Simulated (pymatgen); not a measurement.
# X-ray and neutron powder patterns of FeS₂

FeS₂ (space group Pa3̄, No. 205); a = 5.418 Å. The two patterns below are simulations from the same structure, for Cu Kα radiation (1.5418 Å) and neutrons of 1.594 Å (without magnetic scattering). The axis Q = 4π sin θ/λ doesn’t depend on the wavelength, so lines of the same planes stand at the same place.

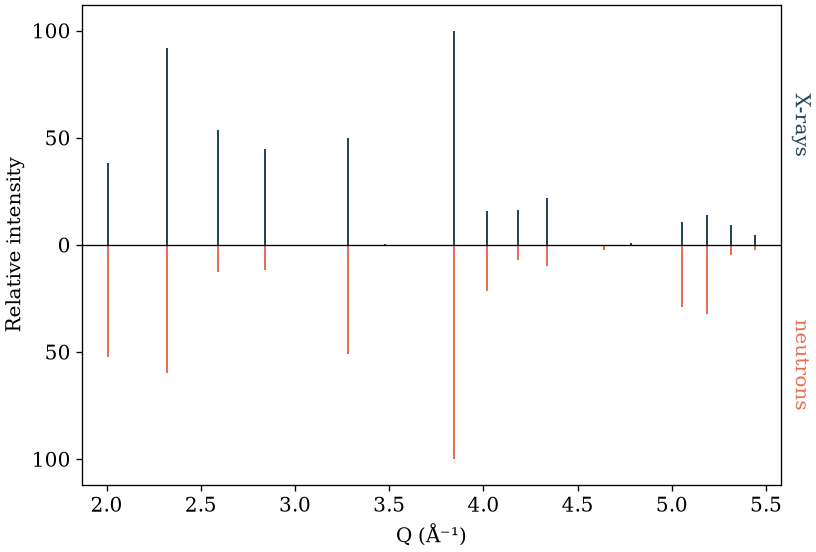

(311), at d = 1.633 Å, is the strongest line with both in the range shown. (210) goes from 54 % with X-rays to 13 % with neutrons. X-rays scatter from electrons, so Fe with 26 of them outweighs S with 16, and the atoms' scattering falls off towards high Q. Neutrons scatter from nuclei, without such a fall-off, and with scattering lengths that have nothing to do with the number of electrons: 9.4 fm for Fe and 2.8 fm for S. The X-ray pattern was computed with the atoms at rest, the neutron pattern with B factors of 1.3 to 1.5 Å². Both patterns are scaled to their strongest line in the range shown; lines under about 0.5 % are missing.

Wall times of the underlying runs (pymatgen, FeS2), all on 1 thread of Arm Neoverse V2, shared host:

| run | wall time |
| --- | --- |
| X-ray powder pattern | 1.1 s |
| neutron powder pattern | 1.1 s |
